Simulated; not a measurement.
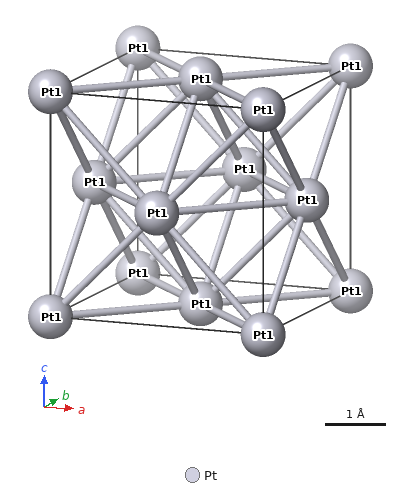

The structure as given in the input (ball-and-stick view of the cell 4 times as large as that of the calculation, set on its symmetry axes, seen slightly off an axis; atoms are numbered from 1 in the order of the input).

**What a change does: single-point calculation on Pt**

System: Pt (1 atom in the cell).
Method of run A: Kohn-Sham DFT of a periodic cell, B3LYP, built-in PAW, no spin polarisation.

The structure derives from an entry of the Crystallography Open Database. Text and figures count atoms from 1; the logs count them from 0 in places.

### The input, run A
```yaml
crystal:
  lattice:
    - [0.0, 1.9343981026, 1.9343981026]
    - [1.9343981026, 0.0, 1.9343981026]
    - [1.9343981026, 1.9343981026, 0.0]
  atoms:
    - { symbol: Pt, position: [0.0, 0.0, 0.0] }
hamiltonian:
  xc: b3lyp
  pseudopotentials: { kind: paw }
kpoints:
  mp_grid: { grid: [6, 6, 6] }
scf:
  occupations: { method: fermi_dirac, width: 0.05 }
output:
  forces: true
  stress: true
  eigenvalues: true
```

Launched with:
```bash
dft run input.yaml --threads 2 --pin off --max-ram 5632MiB --backend cpu --events-out ev --progress --plain --runs-dir out
```

Hardware: 2 threads of Arm Neoverse V1, 24 GiB of memory available, shared host.

### Output, shortened to warnings, some set-up lines, iterations and results (run A)
```
Warning: output.stress: scf.convergence.dr2_threshold = 1e-7 eV (the SCF's general default) is looser than the 1e-10 eV advised for a printed stress (1e-10 eV for each atom of the cell: 1). What an SCF threshold leaves in a stress goes as its square root, and in the free energy as the threshold itself, and one threshold admits the most on a small cell: of the crystals measured, under no hybrid …
Warning: output.stress: scf.exx.energy_threshold = 1e-6 eV is looser than the 1e-8 eV advised for a stress under a hybrid functional (1e-8 eV for each atom of the cell: 1). Every SCF of the exchange loop can meet its threshold on dr2 while the loop round them stops early: no threshold on dr2 bounds what that leaves in the stress. Set scf.exx.energy_threshold to 1e-8 eV or tighter. The threshold …
Basis set: ecut = 420 eV, 283 PW (Γ), exchange–correlation on 40×40×40 points (8 copies of the dense FFT grid, shifted against one another)
Symmetry: 48 space group operations
k-points: 16 of 216
Initial density: superposition of atomic densities (neutral atoms: chi_scale 0, normalization atom), corrected by the library's trained network
[...]
SCF iter   1: F=—  HF=-12536.969845 eV  |F-HF|=—  |Δ(HF+E_count)|=         —  Δρ=6.88e-3  dr2=4.48e-3  ethr=1.77e-3  ⟨swp⟩=7.0  Hψ=877  notcnv=0
SCF iter   2: F=—  HF=-12536.969965 eV  |F-HF|=—  |Δ(HF+E_count)|=   1.20e-4  Δρ=4.24e-3  dr2=1.64e-3  ethr=2.49e-5  ⟨swp⟩=2.6  Hψ=407  notcnv=0  defer=1
SCF iter   3: F=—  HF=-12536.970024 eV  |F-HF|=—  |Δ(HF+E_count)|=   5.82e-5  Δρ=3.62e-4  dr2=1.59e-5  ethr=8.15e-8  ⟨swp⟩=3.1  Hψ=813  notcnv=0  defer=1
SCF iter   4: F=—  HF=-12536.970030 eV  |F-HF|=—  |Δ(HF+E_count)|=   6.20e-6  Δρ=1.54e-4  dr2=2.74e-6  ethr=8.15e-8  ⟨swp⟩=3.1  Hψ=445  notcnv=0  defer=1
SCF iter   5: F=—  HF=-12536.970030 eV  |F-HF|=—  |Δ(HF+E_count)|=   1.74e-7  Δρ=2.44e-5  dr2=6.33e-8  ethr=1.52e-8  ⟨swp⟩=3.1  Hψ=393  notcnv=0  defer=1
[... 12 lines ...]
SCF iter   1: F=—  HF=-12536.539028 eV  |F-HF|=—  |Δ(HF+E_count)|=         —  Δρ=8.98e-5  dr2=2.70e-6  ethr=2.30e-7  ⟨swp⟩=3.2  Hψ=499  notcnv=0
SCF iter   2: F=—  HF=-12536.539093 eV  |F-HF|=—  |Δ(HF+E_count)|=   6.49e-5  Δρ=4.92e-5  dr2=8.23e-7  ethr=2.31e-9  ⟨swp⟩=3.1  Hψ=450  notcnv=0
SCF iter   3: F=—  HF=-12536.539094 eV  |F-HF|=—  |Δ(HF+E_count)|=   1.05e-6  Δρ=1.87e-5  dr2=5.28e-8  ethr=6.85e-10  ⟨swp⟩=3.1  Hψ=505  notcnv=0
SCF iter   4: F=-12536.539094 eV  HF=-12536.539094 eV  |F-HF|=2.89e-10  |Δ(HF+E_count)|=   3.75e-8  Δρ=4.38e-6  dr2=1.40e-9  ethr=1.55e-10  ⟨swp⟩=3.1  Hψ=427  notcnv=0  …
SCF 3 converged in 4 iterations: F = -12536.539094 eV  dr2 = 1.40e-9
  Residual-converged pass: ⟨swp⟩=2.9  Hψ=377  notcnv=0  max |occ|·‖R‖ = 2.4e-6 eV (tolerance 2.4e-6 eV)  dr2=1.40e-9  dr2_onsite=8.15e-11  max |Δocc| = 8.8e-13
hybrid outer 2: dexx = +3.840e-7 eV, tail = 7.63e-9 eV, Δε = 5.85e-3 eV (about 1.74e-4 eV left of the loop's levels)
hybrid SCF converged: 2 outer / 13 inner (+6 warm-up), last move |dexx| = 3.84e-7 eV, tail = 7.63e-9 eV
Stability not checked: this state was not tested for a lower state beside it, because the functional holds exact exchange (a hybrid, or Hartree-Fock), whose exchange loop this test does not read (fock_operator; see scf.lower_state_search)
Free energy (F): -12536.539094 eV
Frozen-core exchange: fock
Harris-Foulkes:  -12536.539094 eV  (|F-HF|=2.89e-10)
Internal energy: -12536.536075 eV  (E = F + TS)
E sigma→0 (E₀):  -12536.537584 eV
Entropy (-TS):   -0.003019 eV (-3.019 meV/atom)
Fermi energy:    24.480889 eV
--- Per-component energies (eV) ---
  E_band       = -142.834122
  E_kinetic    = 641.213335
  E_local      = -1409.584805  (includes V_loc(G=0)·N_el)
  E_nonlocal   = 200.487189
  E_hartree    = 527.800907
  E_xc         = -213.625312
  E_vxc        = -245.848108  (∫ρ·V_xc dr)
  E_exx        = -57.035196  (= α·E_x^exact, valence–valence)
  E_paw        = -9459.794590  (= ΣΔE_a)
  E_vpaw       = -270.632748  (= ΣTr[D̂ρ^β])
  E_aug_tail   = 0.000162  (compensation charges beyond the density's cutoff)
  E_ewald      = -2764.504088
  E_core_change = -1.493676  (= ΣΔE_core)
  E_smearing   = -0.003019  (= −TS)
  E_closure    = 0.000000  (closes the sum)
  Σ components = -12536.539094   (vs F -12536.539094, Δ=1.82e-12)
--- Forces (eV/Å), atoms counted from 1 ---
  atom   1  Pt     0.00000000     0.00000000    -0.00000000
  max |Σ_I F_I| component: 3.29e-32 eV/Å
--- Stress (GPa, compression-positive) ---
       26.522825       0.000000       0.000000
        0.000000      26.522825       0.000000
       -0.000000       0.000000      26.522825
  P = ⅓ Tr σ = 26.5228 GPa (265.228 kbar)
```

For run B the input was changed thus:
```diff
-    - [0.0, 1.9343981026, 1.9343981026]
-    - [1.9343981026, 0.0, 1.9343981026]
-    - [1.9343981026, 1.9343981026, 0.0]
+    - [0.0, 1.9208704006, 1.9208704006]
+    - [1.9208704006, 0.0, 1.9208704006]
+    - [1.9208704006, 1.9208704006, 0.0]
```

Predict how the results change.

With the same functional and potentials, run B lies 57.7 meV per atom higher. The pressure goes from 26.52 to 34.87 GPa. The volume per atom goes from 14.48 to 14.18 Å³. The cell is scaled evenly with the atoms at fixed fractional positions, so −ΔP/Δ ln V estimates the bulk modulus midway between the two volumes: about 400 GPa. The SCF takes 18 iterations against 19.

### Output, shortened to warnings, some set-up lines, iterations and results (run B)
```
Warning: output.stress: scf.convergence.dr2_threshold = 1e-7 eV (the SCF's general default) is looser than the 1e-10 eV advised for a printed stress (1e-10 eV for each atom of the cell: 1). What an SCF threshold leaves in a stress goes as its square root, and in the free energy as the threshold itself, and one threshold admits the most on a small cell: of the crystals measured, under no hybrid …
Warning: output.stress: scf.exx.energy_threshold = 1e-6 eV is looser than the 1e-8 eV advised for a stress under a hybrid functional (1e-8 eV for each atom of the cell: 1). Every SCF of the exchange loop can meet its threshold on dr2 while the loop round them stops early: no threshold on dr2 bounds what that leaves in the stress. Set scf.exx.energy_threshold to 1e-8 eV or tighter. The threshold …
Basis set: ecut = 420 eV, 283 PW (Γ), exchange–correlation on 40×40×40 points (8 copies of the dense FFT grid, shifted against one another)
Symmetry: 48 space group operations
k-points: 16 of 216
Initial density: superposition of atomic densities (neutral atoms: chi_scale 0, normalization atom), corrected by the library's trained network
[...]
SCF iter   1: F=—  HF=-12536.897043 eV  |F-HF|=—  |Δ(HF+E_count)|=         —  Δρ=7.20e-3  dr2=4.80e-3  ethr=1.77e-3  ⟨swp⟩=6.9  Hψ=872  notcnv=0
SCF iter   2: F=—  HF=-12536.897077 eV  |F-HF|=—  |Δ(HF+E_count)|=   3.46e-5  Δρ=4.42e-3  dr2=1.74e-3  ethr=2.67e-5  ⟨swp⟩=2.6  Hψ=399  notcnv=0  defer=1
SCF iter   3: F=—  HF=-12536.897100 eV  |F-HF|=—  |Δ(HF+E_count)|=   2.29e-5  Δρ=3.63e-4  dr2=1.46e-5  ethr=7.55e-8  ⟨swp⟩=3.1  Hψ=819  notcnv=0  defer=1
SCF iter   4: F=—  HF=-12536.897107 eV  |F-HF|=—  |Δ(HF+E_count)|=   6.92e-6  Δρ=1.49e-4  dr2=2.51e-6  ethr=7.55e-8  ⟨swp⟩=3.1  Hψ=445  notcnv=0  defer=1
SCF iter   5: F=—  HF=-12536.897107 eV  |F-HF|=—  |Δ(HF+E_count)|=   2.75e-7  Δρ=1.86e-5  dr2=3.28e-8  ethr=1.40e-8  ⟨swp⟩=3.1  Hψ=404  notcnv=0  defer=1
[... 11 lines ...]
SCF 2 stopped early in 9 iterations: F = -12536.481397 eV  dr2 = 4.88e-7
SCF iter   1: F=—  HF=-12536.481372 eV  |F-HF|=—  |Δ(HF+E_count)|=         —  Δρ=7.71e-5  dr2=2.30e-6  ethr=2.15e-7  ⟨swp⟩=3.2  Hψ=503  notcnv=0
SCF iter   2: F=—  HF=-12536.481441 eV  |F-HF|=—  |Δ(HF+E_count)|=   6.85e-5  Δρ=4.14e-5  dr2=6.36e-7  ethr=7.52e-10  ⟨swp⟩=3.1  Hψ=489  notcnv=0
SCF iter   3: F=-12536.481442 eV  HF=-12536.481442 eV  |F-HF|=9.90e-10  |Δ(HF+E_count)|=   1.05e-6  Δρ=7.74e-6  dr2=3.86e-9  ethr=2.23e-10  ⟨swp⟩=3.1  Hψ=501  notcnv=0  …
SCF 3 converged in 3 iterations: F = -12536.481442 eV  dr2 = 3.86e-9
  Residual-converged pass: ⟨swp⟩=3.0  Hψ=418  notcnv=0  max |occ|·‖R‖ = 2.2e-6 eV (tolerance 2.4e-6 eV)  dr2=3.86e-9  dr2_onsite=2.98e-10  max |Δocc| = 2.4e-13
hybrid outer 2: dexx = +2.528e-7 eV, tail = 1.29e-8 eV, Δε = 4.37e-3 eV (about 1.76e-4 eV left of the loop's levels)
hybrid SCF converged: 2 outer / 12 inner (+6 warm-up), last move |dexx| = 2.53e-7 eV, tail = 1.29e-8 eV
Stability not checked: this state was not tested for a lower state beside it, because the functional holds exact exchange (a hybrid, or Hartree-Fock), whose exchange loop this test does not read (fock_operator; see scf.lower_state_search)
Free energy (F): -12536.481442 eV
Frozen-core exchange: fock
Harris-Foulkes:  -12536.481442 eV  (|F-HF|=9.90e-10)
Internal energy: -12536.478477 eV  (E = F + TS)
E sigma→0 (E₀):  -12536.479959 eV
Entropy (-TS):   -0.002965 eV (-2.965 meV/atom)
Fermi energy:    25.182864 eV
--- Per-component energies (eV) ---
  E_band       = -132.432592
  E_kinetic    = 642.186652
  E_local      = -1381.722660  (includes V_loc(G=0)·N_el)
  E_nonlocal   = 200.532351
  E_hartree    = 518.895733
  E_xc         = -213.892433
  E_vxc        = -246.209758  (∫ρ·V_xc dr)
  E_exx        = -57.106874  (= α·E_x^exact, valence–valence)
  E_paw        = -9459.904672  (= ΣΔE_a)
  E_vpaw       = -270.797988  (= ΣTr[D̂ρ^β])
  E_aug_tail   = 0.000171  (compensation charges beyond the density's cutoff)
  E_ewald      = -2783.973068
  E_core_change = -1.493676  (= ΣΔE_core)
  E_smearing   = -0.002965  (= −TS)
  E_closure    = -0.000000  (closes the sum)
  Σ components = -12536.481442   (vs F -12536.481442, Δ=-1.82e-12)
--- Forces (eV/Å), atoms counted from 1 ---
  atom   1  Pt     0.00000000     0.00000000     0.00000000
  max |Σ_I F_I| component: 1.64e-32 eV/Å
--- Stress (GPa, compression-positive) ---
       34.873350       0.000000       0.000000
        0.000000      34.873350      -0.000000
        0.000000       0.000000      34.873350
  P = ⅓ Tr σ = 34.8733 GPa (348.733 kbar)
```

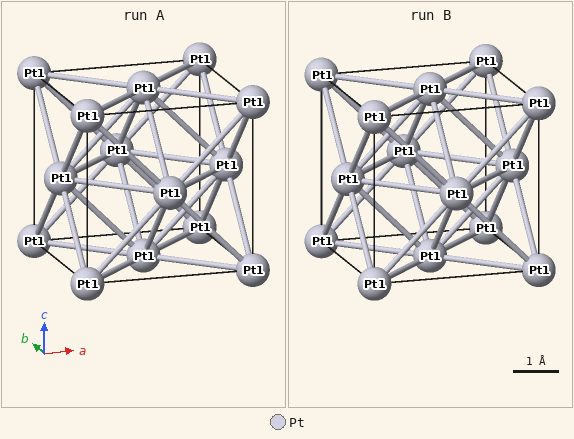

The two input geometries at one scale (ball-and-stick view of the cell 4 times as large as that of the calculation, set on its symmetry axes, seen slightly off an axis). The atoms keep their places relative to the cell (all moves are under 0.005 Å). The volume changes by −2.1 %, with a = b = c 3.869 → 3.842 Å (−0.7 %). Among the contacts that change: Pt1–Pt1 2.736 → 2.717 Å.

### The two runs side by side

```csv
quantity,run A,run B
outcome,converged,converged
free energy per atom (eV),−12536.5391,−12536.4814
"energy per atom, smearing taken to zero (eV)",−12536.5376,−12536.4800
gap on the mesh (eV),0.00,0.00
pressure (GPa),26.52,34.87
volume per atom (Å³),14.48,14.18
largest force (eV/Å),0.000,0.000
SCF iterations,19,18
irreducible k-points,16,16
plane waves at Γ,283,283
wall time (shared host),5.5 s,5.5 s
```

For both runs: Warnings: the exchange loop's threshold is looser than advised for the stress; the SCF threshold is looser than advised for the printed stress. Points of doubt noted for this run: forces on files of another functional. Spin–orbit coupling is left out, which matters for Pt. For run A: The cell is under a pressure of 27 GPa at this level, so it is not at its equilibrium volume. For run B: The cell is under a pressure of 35 GPa at this level, so it is not at its equilibrium volume.
